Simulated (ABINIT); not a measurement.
# CsH (Pm-3m): one start, several treatments of the self-energy, part 3 of 3

Wanted: the gap of CsH (Pm-3m) under several approximations, with cost.

ABINIT 10.8.3.22 (patched build); LDA and many-body steps on it, plane waves. Known limits of the many-body steps: not at the basis limit; no spin-orbit coupling; coarse k mesh.

So far. Step 10 (One-shot Hartree-Fock): Against G0W0 in ABINIT (4×4×4 mesh, 47 bands, screening to 122.5 eV, Godby-Needs plasmon pole), the gap moves by +5.394 eV. Step 12 (G0W0, contour deformation): Against G0W0 in ABINIT (4×4×4 mesh, 47 bands, screening to 122.5 eV, Godby-Needs plasmon pole), the gap moves by −0.164 eV.

## (13) Screening, 4×4×4 mesh, 47 bands, screening to 122.5 eV

This step: RPA screening on LDA, plane waves, norm-conserving pseudopotentials.

run.abi reads:

```
acell 3*1.0 Angstrom
rprim 
  3.818408540000 0.000000000000 0.000000000000
  0.000000000000 3.818408540000 0.000000000000
  0.000000000000 0.000000000000 3.818408540000
ntypat 2
znucl 55 1
natom 2
typat 1 2
xred 
  0.000000000000 0.000000000000 0.000000000000
  0.500000000000 0.500000000000 0.500000000000
pp_dirpath "pseudos"
pseudos "Cs.upf, H.upf"
ecut 31
ngkpt 4 4 4
nshiftk 1
shiftk 0 0 0
kptopt 1
chksymbreak 0
istwfk *1
occopt 1
irdwfk 1
optdriver 3
nband 47
ecuteps 4.5
inclvkb 2
awtr 1
symchi 1
gwcalctyp 1
nfreqre 0
nfreqim 16
indata_prefix "in"
outdata_prefix "out"
tmpdata_prefix "tmp"
```

Run with:

```console
> abinit run.abi > log
```

Numbers of over 12 decimals in the logs are rounded to 6 here.

Log:

```text
.Version 10.8.3.22 of ABINIT. v10.8.2 released Aug 2026.

 Symmetries : space group Pm -3 m (#221); Bravais cP (primitive cubic)
[... echo of the input left out ...]
== DATASET  1 ==================================================================
-   mpi_nproc: 1, omp_nthreads: -1 (-1 if OMP is not activated)

--- !DatasetInfo
iteration_state: {dtset: 1, }
dimensions: {natom: 2, nkpt: 10, mband: 47, nsppol: 1, nspinor: 1, nspden: 1, mpw: 3136, }
cutoff_energies: {ecut:  31.0, pawecutdg:  -1.0, }
[...]
No. of calculated frequencies >  15, stop printing
 For q-point:  0.000010 0.000020 0.000030
  dielectric constant =   3.8346
  dielectric constant without local fields =   4.3581

  Average fulfillment of the sum rule on Im[epsilon] for q-point    1 :     72.60  [%]
[... wings left out ...]
  q-point number  2        q = ( 0.250000, 0.000000, 0.000000) [r.l.u.]
--------------------------------------------------------------------------------
[... chi0 elements left out ...]
  [... further frequencies ...]

 No. of calculated frequencies >  15, stop printing
  Average fulfillment of the sum rule on Im[epsilon] for q-point    2 :     96.11  [%]

 [... 8 further q-points ...]
```

Run time: 34 s. Hardware: 1 MPI rank of Arm Neoverse V2, shared host; peak memory 0.22 GiB.

Numbers from this step:

- ε∞ with local fields, on this mesh, along the program's q direction: 3.835
- the same without local fields: 4.358
- plasma frequency: 15.74 eV
- plane waves in the screening matrix: 171

## (14) G0W0, analytic continuation

This step: G0W0 on LDA, plane waves, norm-conserving pseudopotentials.

Changes to run.abi since step 13:

```diff
@@ -23,11 +23,20 @@
 irdwfk 1
-optdriver 3
+optdriver 4
 nband 47
+gwcalctyp 1
+ecutsigx 31
+symsigma 1
+nkptgw 3
+kptgw 
+  0.5000000000 0.5000000000 0.5000000000
+  0.5000000000 0.0000000000 0.0000000000
+  0.0000000000 0.0000000000 0.0000000000
+bdgw 
+  2 8
+  3 7
+  2 7
 ecuteps 4.5
-inclvkb 2
-awtr 1
-symchi 1
-gwcalctyp 1
-nfreqre 0
-nfreqim 16
+irdscr 1
+nomegasi 12
+omegasimax 25 eV
 indata_prefix "in"
```

Run with:

```console
> abinit run.abi > log
```

Log:

```text
.Version 10.8.3.22 of ABINIT. v10.8.2 released Aug 2026.

 Symmetries : space group Pm -3 m (#221); Bravais cP (primitive cubic)
[... echo of the input left out ...]
== DATASET  1 ==================================================================
-   mpi_nproc: 1, omp_nthreads: -1 (-1 if OMP is not activated)

--- !DatasetInfo
iteration_state: {dtset: 1, }
dimensions: {natom: 2, nkpt: 10, mband: 47, nsppol: 1, nspinor: 1, nspden: 1, mpw: 3136, }
cutoff_energies: {ecut:  31.0, pawecutdg:  -1.0, }
[...]
Band     E0 <VxcDFT>   SigX SigC(E0)      Z dSigC/dE  Sig(E)    E-E0       E
[...]
7   1.957  -8.498  -3.789  -3.339   0.802  -0.247  -7.418   1.080   3.038
        7   0.000   0.000   0.000  -0.002  -0.001  -0.002  -0.004  -0.004  -0.004

== END DATASET(S) ==============================================================
================================================================================

 -outvars: echo values of variables after computation  --------
           etotal      0.0000000000E+00
            nband          47
             nkpt          10
          spgroup         221
 [... the other variables as echoed above ...]

 Calculation completed.
```

It took 15 s on 1 MPI rank; peak memory 0.3 GiB.

Numbers from this step:

```yaml
g0w0_gap_on_the_points_computed: 4.141 eV
starting_gap_on_the_mesh: 2.297 eV
k_of_the_valence_top: 0.5, 0.5, 0.5
k_of_the_conduction_bottom: 0.5, 0, 0
least_direct_g0w0_gap_on_the_computed_points: 4.311 eV
```

Against G0W0 in ABINIT (4×4×4 mesh, 47 bands, screening to 122.5 eV, Godby-Needs plasmon pole), the gap moves by −0.137 eV.

## (15) Side by side

Times are wall times on 1 MPI rank of Arm Neoverse V2, shared host, good to a factor of about two. A run's time includes the screening step that it read.

| run | mesh | bands | screening cutoff (eV) | DFT gap (eV) | gap on the mesh (eV) | direct (eV) | ε∞ used | time |
| --- | --- | --- | --- | --- | --- | --- | --- | --- |
| G0W0, Godby-Needs plasmon pole | 4×4×4 | 47 | 122.5 | 2.297 | 4.278 | 4.417 | 3.83 | 28 s |
| G0W0, Hybertsen-Louie plasmon pole | 4×4×4 | 47 | 122.5 | 2.297 | 4.459 | 4.571 | 3.83 | 27 s |
| G0W0, von der Linden-Horsch plasmon pole | 4×4×4 | 47 | 122.5 | 2.297 | 4.358 | 4.495 | 3.83 | 20 s |
| G0W0, Engel-Farid plasmon pole | 4×4×4 | 47 | 122.5 | 2.297 | 4.206 | 4.358 | 3.83 | 20 s |
| one-shot SEX | 4×4×4 | 47 | 122.5 | 2.297 | 3.451 | 3.732 | 3.83 | 16 s |
| one-shot COHSEX | 4×4×4 | 47 | 122.5 | 2.297 | 5.195 | 5.410 | 3.83 | 16 s |
| one-shot Hartree-Fock | 4×4×4 | - | - | 2.297 | 9.672 | 9.675 | - | 2.3 s |
| G0W0, contour deformation | 4×4×4 | 47 | 122.5 | 2.297 | 4.114 | 4.268 | 3.85 | 32 s |
| G0W0, analytic continuation | 4×4×4 | 47 | 122.5 | 2.297 | 4.141 | 4.311 | 3.83 | 49 s |

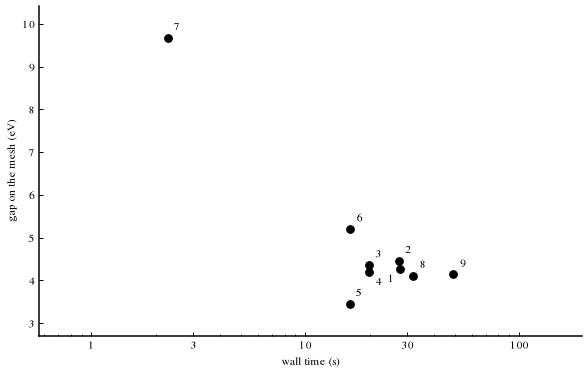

Result against wall time. Points are numbered: 1 G0W0, Godby-Needs plasmon ; 2 G0W0, Hybertsen-Louie plas; 3 G0W0, von der Linden-Horsc; 4 G0W0, Engel-Farid plasmon ; 5 one-shot SEX; 6 one-shot COHSEX; 7 one-shot Hartree-Fock; 8 G0W0, contour deformation; 9 G0W0, analytic continuatio.

## (16) Summary of results

```json
{"G0W0, Godby-Needs plasmon pole": "4.278 eV", "G0W0, Hybertsen-Louie plasmon pole": "4.459 eV", "G0W0, von der Linden-Horsch plasmon pole": "4.358 eV", "G0W0, Engel-Farid plasmon pole": "4.206 eV", "one-shot SEX": "3.451 eV", "one-shot COHSEX": "5.195 eV", "one-shot Hartree-Fock": "9.672 eV", "G0W0, contour deformation": "4.114 eV", "G0W0, analytic continuation": "4.141 eV", "known limits": "not at the basis limit; no spin-orbit coupling; coarse k mesh"}
```

In words: G0W0, Hybertsen-Louie plasmon pole: +0.181 eV against G0W0, Godby-Needs plasmon pole. G0W0, von der Linden-Horsch plasmon pole: +0.080 eV against G0W0, Godby-Needs plasmon pole. G0W0, Engel-Farid plasmon pole: −0.072 eV against G0W0, Godby-Needs plasmon pole. One-shot SEX: −0.827 eV against G0W0, Godby-Needs plasmon pole. One-shot COHSEX: +0.917 eV against G0W0, Godby-Needs plasmon pole. One-shot Hartree-Fock: +5.394 eV against G0W0, Godby-Needs plasmon pole. G0W0, contour deformation: −0.164 eV against G0W0, Godby-Needs plasmon pole. G0W0, analytic continuation: −0.137 eV against G0W0, Godby-Needs plasmon pole. Bare exchange alone opens the gap to 9.67 eV; against G0W0, correlation takes back 5.39 eV. Static COHSEX lies above G0W0: it lacks the factor Z and overstates the Coulomb hole of the filled states. Bands and cutoff are finite, so the gap is not at the basis limit. The miss can reach some tenths of an eV and take either sign; the mesh is an error of its own. In the G0W0 runs levels were corrected at 3 k points alone, so a gap called «on the mesh» is the least over those, and an edge elsewhere would be missed. The 4×4×4 mesh is coarse for this cell, which bears on the long-range parts of exchange and screening. The many-body steps are scalar-relativistic: spin-orbit coupling is not in them.

[Paths, hosts, dates, memory and timing lines, banners, echoed tables and standing remarks are left out of the program output.]

[Logs are printed without paths, hosts, clocks, repeated set-up lines and the standing remarks that a program may print on its own settings, such as how far it seeks lower states.]

[Runs of the session that timed out or met a known fault of the program may be left out.]

[Hosts, paths, dates, database ids (printed as entryN), source tags and the programs' standing remarks are cut or masked in the printed files.]

[G0W0 gaps are taken among the corrected bands and points alone; a level outside them can change the order at an edge.]

[Where the unnamed code stands beside ABINIT at settings called matched, ABINIT's density can come from a denser mesh and the files from another edition; pairs whose starting gaps differed by over 0.03 eV were left out, so agreement reads better than it is.]
